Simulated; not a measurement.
**TiTc: single-point calculation**

The run: single-point calculation of TiTc (2 atoms in the cell). Method and program: DFT, r2SCAN, plane waves, PAW, no spin polarisation.

The structure derives from an entry of the Crystallography Open Database. Figures and captions count atoms from 1; the log counts them from 0 in places.

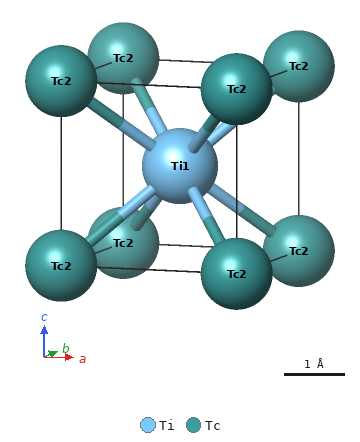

**Figure 1.** The input geometry (ball-and-stick view of the cell of the calculation, seen slightly off an axis; atoms are numbered from 1 in the order of the input). An atom can appear more than once, as a periodic image. Near neighbours in the periodic cell (some may lie outside the picture): Ti has 8 Tc at 2.69 Å; Tc has 8 Ti at 2.69 Å.

## The input
```yaml
crystal:
  lattice:
    - [3.1099989316, 0.0, 0.0]
    - [0.0, 3.1099989316, 0.0]
    - [0.0, 0.0, 3.1099989316]
  atoms:
    - { symbol: Ti, position: [0.5, 0.5, 0.5] }
    - { symbol: Tc, position: [0.0, 0.0, 0.0] }
basis:
  ecutwfc: 600
  ecutrho_ratio: 5
kpoints:
  mp_grid: { grid: [12, 12, 12] }
hamiltonian:
  xc: r2scan
scf:
  occupations: { method: gaussian, width: 0.05 }
  convergence: { dr2_threshold: 1.0e-05 }
  algorithm: direct_min
output:
  forces: true
  stress: true
  write_density: true
  write_potential: true
  elf: true
  volumetric_format: npy
```

Machine: 4 threads of Intel Xeon @ 2.50GHz (Skylake/Cascade Lake), 32 GiB of memory available, shared host.

Run as:
```bash
dft run input.yaml --threads 4 --pin off --max-ram 9216MiB --backend cpu --events-out ev --progress --plain --runs-dir out
```

## What the program printed
```
Warning: scf.convergence.dr2_threshold = 1e-5 eV is looser than this run's default, which is 1e-7 eV or tighter. The error in the forces grows as the threshold's square root, so leave the key out unless less accurate forces are enough
Warning: output.stress: scf.convergence.dr2_threshold = 1e-5 eV is looser than the 2e-10 eV advised for a printed stress (1e-10 eV for each atom of the cell: 2). What an SCF threshold leaves in a stress goes as its square root, and in the free energy as the threshold itself, and one threshold admits the most on a small cell: of the crystals measured, under no hybrid functional and no lock of the moments, on runs that ended without the residual-converged pass, on stresses that held no estimate of that error, the worst erred by over 100 MPa in a component at 1e-7 eV an atom and by under 5 at 1e-10. Set scf.convergence.dr2_threshold to 2e-10 eV or tighter. The threshold is an SCF's pass mark: one that does not reach it within its budget of iterations ends unconverged, or closes short of it on a stop that the run arms, and scf.convergence.dr2_threshold's page says what that costs each kind of run
Engine: dft, x86_64-unknown-linux-gnu
Pseudopotentials: kind: paw
Pseudopotential: Ti, paw, valence charge 12, recommended cutoff 500 eV (meta_gga), Ti.paw
Pseudopotential: Tc, paw, valence charge 15, recommended cutoff 500 eV (normal), Tc.paw
Functional definition: r2SCAN
  parameter k0 = 0.174
  parameter k1 = 0.065
  parameter a1 = 4.9479
  exchange = r2scan_x(k0 = k0, k1 = k1, a1 = a1)
  correlation = r2scan_c
Crystal: 2 atoms, lattice volume = 30.080 Å³
Basis set: ecut = 600 eV, 1021 PW (Γ), exchange–correlation on 120×120×120 points (64 copies of the dense FFT grid, shifted against one another)
Bands: 18, of which v1, the nominal top of the filled ones, is band 14 counted from 1 (13 counted from 0)
Symmetry: 48 space group operations
Space group: Pm-3m (ITA 221), of the structure as read, at distance tolerance 3.1e-5 Å
k-points: 84 of 1728
Non-local potential: Ti, projectors of the file, l = 0: 3, l = 1: 2, l = 2: 3, l = 3: 1
Non-local potential: Tc, projectors of the file, l = 0: 3, l = 1: 3, l = 2: 2, l = 3: 2
PAW form: soft (Blöchl's): semilocal exchange-correlation on the pseudo side does not see the compensation charge
PAW frozen core: Ti, regenerated for the run's functional (the file was generated under x = pbe(κ = 0.804, μ = 0.2195149727645171), c = pbe(β = 0.06672455060314922))
PAW frozen core: Tc, regenerated for the run's functional (the file was generated under x = pbe(κ = 0.804, μ = 0.2195149727645171), c = pbe(β = 0.06672455060314922))
PAW one-centre angular grid: Ti, 590 points (default); XC on 160 Gauss nodes
PAW one-centre angular grid: Tc, 590 points (default); XC on 160 Gauss nodes
Initial density: superposition of atomic densities (chi_scale 0.1, normalization cell, long waves kept (reshape's long-wave potential 0.00 eV rms))
Initial wavefunctions: pseudopotential atomic-orbital guess
Functional: x = r2scan, c = r2scan; τ floored in thin density (d = 2e-4 eV/Å³)
iter 1 solved again at ethr=3.95e-3 eV; its pass at ethr=1.00e-1 eV (dr2=1.07e0 eV) is discarded
SCF iter   1: F=—  HF=-7915.266107 eV  |F-HF|=—  |Δ(HF+E_count)|=         —  Δρ=6.60e-2  dr2=1.08e0  dr2_τ=7.88e-2  ethr=3.95e-3  ⟨swp⟩=2.8  Hψ=7187  notcnv=0
preconditioner: auto → none  [metal: Δε(μ)=0.047 eV  Ē_g=4.965 eV  σ=0.050 eV  W_gap=0.43  n_scr=6 (ndim 8)  ℏωp=22.5 eV  f_vac=0.000  D(μ)=0.75/eV (n_scr^D=6)]
SCF iter   2: F=—  HF=-7915.403578 eV  |F-HF|=—  |Δ(HF+E_count)|=   1.37e-1  Δρ=5.89e-2  dr2=9.03e-1  dr2_τ=1.81e-1  ethr=3.95e-3  ⟨swp⟩=4.6  Hψ=5310  notcnv=0  defer=3
iter 3 solved again at ethr=2.39e-4 eV; its pass at ethr=3.35e-3 eV (dr2=6.45e-2 eV) is discarded
SCF iter   3: F=—  HF=-7915.060438 eV  |F-HF|=—  |Δ(HF+E_count)|=   3.43e-1  Δρ=1.23e-2  dr2=7.15e-2  dr2_τ=4.96e-3  ethr=2.39e-4  ⟨swp⟩=3.2  Hψ=6783  notcnv=0  defer=21
SCF iter   4: F=—  HF=-7915.052361 eV  |F-HF|=—  |Δ(HF+E_count)|=   8.08e-3  Δρ=3.50e-3  dr2=3.44e-3  dr2_τ=2.83e-4  ethr=2.39e-4  ⟨swp⟩=4.0  Hψ=3619  notcnv=0  defer=24
SCF iter   5: F=—  HF=-7915.051406 eV  |F-HF|=—  |Δ(HF+E_count)|=   9.55e-4  Δρ=7.22e-4  dr2=2.30e-4  dr2_τ=4.52e-5  ethr=1.27e-5  ⟨swp⟩=3.7  Hψ=3451  notcnv=0  defer=1
SCF iter   6: F=—  HF=-7915.051375 eV  |F-HF|=—  |Δ(HF+E_count)|=   3.12e-5  Δρ=3.28e-4  dr2=5.78e-5  dr2_τ=6.73e-6  ethr=8.53e-7  ⟨swp⟩=2.6  Hψ=2743  notcnv=0  defer=2
SCF iter   7: F=-7915.051368 eV  HF=-7915.051368 eV  |F-HF|=9.08e-8  |Δ(HF+E_count)|=   6.31e-6  Δρ=1.93e-5  dr2=9.78e-8  dr2_τ=4.09e-8  ethr=2.14e-7  ⟨swp⟩=2.1  Hψ=2659  notcnv=0
the search or the solves at the SCF's close seem to have found levels that the self-consistency loop had missed (the run counts 2). By its estimate they hold under 1e-12 electrons; where the run keeps them, the occupations were computed again with them
SCF 1 converged in 7 iterations: F = -7915.051368 eV  dr2 = 9.78e-8
  Residual-converged pass: ⟨swp⟩=7.9  Hψ=7862  notcnv=0  max |occ|·‖R‖ = 9.7e-9 eV (tolerance 1.0e-8 eV)  dr2=2.51e-7  dr2_τ=7.98e-8  dr2_onsite=2.25e-8  max |Δocc| = 9.6e-7
  greatest PAW one-centre occupation: 1.000 electrons in one spin orbital (limit 2), on the Ti atom at site 0 (counted from 0), in its partial waves of l = 1
SCF converged after 7 iterations
Stability not checked: this state was not tested for a lower state beside it, because a direct minimisation reached the state, and no test of it is asked (direct_minimisation; see scf.lower_state_search)
Free energy (F): -7915.051368 eV
Harris-Foulkes:  -7915.051368 eV  (|F-HF|=9.08e-8)
Internal energy: -7915.049277 eV  (E = F + TS)
E sigma→0 (E₀):  -7915.050323 eV
Entropy (-TS):   -0.002091 eV (-1.046 meV/atom)
Fermi energy:    17.925398 eV
--- Per-component energies (eV) ---
  E_band       = -231.009988
  E_kinetic    = 898.187169
  E_local      = -1977.134404  (includes V_loc(G=0)·N_el)
  E_nonlocal   = 290.515314
  E_hartree    = 645.156284
  E_xc         = -328.292589
  E_vxc        = -466.417955  (∫ρ·V_xc dr)
  E_paw        = -4350.856551  (= ΣΔE_a)
  E_vpaw       = -298.290789  (= ΣTr[D̂ρ^β])
  E_aug_tail   = -0.000003  (compensation charges beyond the density's cutoff)
  E_vtau       = 31.810957  (kinetic-family band-sum trace: ∫τ·v_τ [+ j·A + Jᵃ·Aᵃ] dr)
  E_ewald      = -3092.127499
  E_core_change = -0.496999  (= ΣΔE_core)
  E_smearing   = -0.002091  (= −TS)
  E_closure    = 0.000000  (closes the sum)
  Σ components = -7915.051368   (vs F -7915.051368, Δ=0.00e0)
--- Forces (eV/Å), atoms counted from 1 ---
  atom   1  Ti     0.00000000    -0.00000000     0.00000000
  atom   2  Tc     0.00000000    -0.00000000     0.00000000
  max |Σ_I F_I| component: 3.47e-29 eV/Å
--- Stress (GPa, compression-positive) ---
       -3.712781       0.000000      -0.000000
        0.000000      -3.712781       0.000000
        0.000000       0.000000      -3.712781
  P = ⅓ Tr σ = -3.7128 GPa (-37.128 kbar)
--- Band table (eV; the first three rows and the last of 84) ---
  k-point 0: bands = ["-50.1032", "-40.6883", "-21.3458", "-21.3458", "-21.3458", "-15.7712", "-15.7712", "-15.7712", "11.1799", "13.9031", "13.9031", "17.7239", "17.7239", "17.7239", "20.7855", "20.7855", "22.3611", "22.3611"]
  k-point 1: bands = ["-50.1019", "-40.6874", "-21.3587", "-21.3433", "-21.3433", "-15.7879", "-15.7724", "-15.7724", "11.3297", "13.9790", "14.0139", "17.6974", "17.6974", "17.7780", "20.6338", "20.8380", "22.0680", "22.0680"]
  k-point 2: bands = ["-50.0984", "-40.6852", "-21.3938", "-21.3362", "-21.3362", "-15.8334", "-15.7758", "-15.7758", "11.7616", "14.2025", "14.3220", "17.6305", "17.6305", "17.9362", "20.2070", "20.9838", "21.4024", "21.4024"]
  k-point 83: bands = ["-50.0506", "-40.6343", "-21.4994", "-21.4994", "-21.4994", "-15.9765", "-15.9765", "-15.9765", "15.3629", "15.3629", "15.3629", "17.3838", "17.3838", "17.3838", "20.4271", "20.4271", "21.8862", "21.8862"]
```

## File v_z.tsv
```
# z_ang	v_es[eV]	v_tot[eV]
# format = dft-planar-average/11
# xc	r2scan
# density_cutoff_ev	3000
# datasets	Ti=:simpson_from_first_knot:soft:shift=0	Tc=:simpson_from_first_knot:soft:shift=0
# lattice	3.109998932	0.000000000	0.000000000
# lattice	0.000000000	3.109998932	0.000000000
# lattice	0.000000000	0.000000000	3.109998932
# sites	2
# site	22	1.554999466	1.554999466	1.554999466
# site	43	0.000000000	0.000000000	0.000000000
0.000000	-3.111443e0	-1.887133e1
0.103667	-2.533099e0	-1.825632e1
0.207333	-8.834004e-1	-1.650588e1
0.311000	1.596154e0	-1.372277e1
0.414667	4.530313e0	-1.023009e1
0.518333	7.444180e0	-6.667239e0
0.622000	9.788138e0	-3.577004e0
0.725666	1.117551e1	-1.534659e0
0.829333	1.161146e1	-8.113300e-1
0.933000	1.138745e1	-1.093520e0
1.036666	1.087412e1	-1.895611e0
1.140333	1.029002e1	-2.685569e0
1.244000	9.737880e0	-3.331047e0
1.347666	9.298720e0	-3.926187e0
1.451333	9.014748e0	-4.261064e0
1.554999	8.917269e0	-4.322811e0
1.658666	9.014748e0	-4.261064e0
1.762333	9.298720e0	-3.926187e0
1.865999	9.737880e0	-3.331047e0
1.969666	1.029002e1	-2.685569e0
2.073333	1.087412e1	-1.895611e0
2.176999	1.138745e1	-1.093520e0
2.280666	1.161146e1	-8.113300e-1
2.384333	1.117551e1	-1.534659e0
2.487999	9.788138e0	-3.577004e0
2.591666	7.444180e0	-6.667239e0
2.695332	4.530313e0	-1.023009e1
2.798999	1.596154e0	-1.372277e1
2.902666	-8.834004e-1	-1.650588e1
3.006332	-2.533099e0	-1.825632e1
```

## Results in brief

| quantity | value |
| --- | --- |
| outcome | converged |
| space group (tolerance 0.01 Å) | Pm-3m (221) |
| electrons treated | 27 |
| free energy | −7915.0514 eV |
| Fermi energy | 17.925 eV |
| pressure | −3.71 GPa |
| largest force (length of the vector) | under 0.001 eV/Å |
| wall time | 8.9 s (CPU time 32 s) |
| peak memory | 0.59 GiB |

## Remarks

Settings chosen away from the usual ones: scf.convergence.dr2_threshold = 1e-05, scf.algorithm = "direct_min", hamiltonian.xc = "r2scan". These settings are looser than, or depart from, a standard set-up, so the numbers are not reference values for this system. Warnings of the run: the SCF threshold is loose for the printed forces; the SCF threshold is looser than advised for the printed stress.
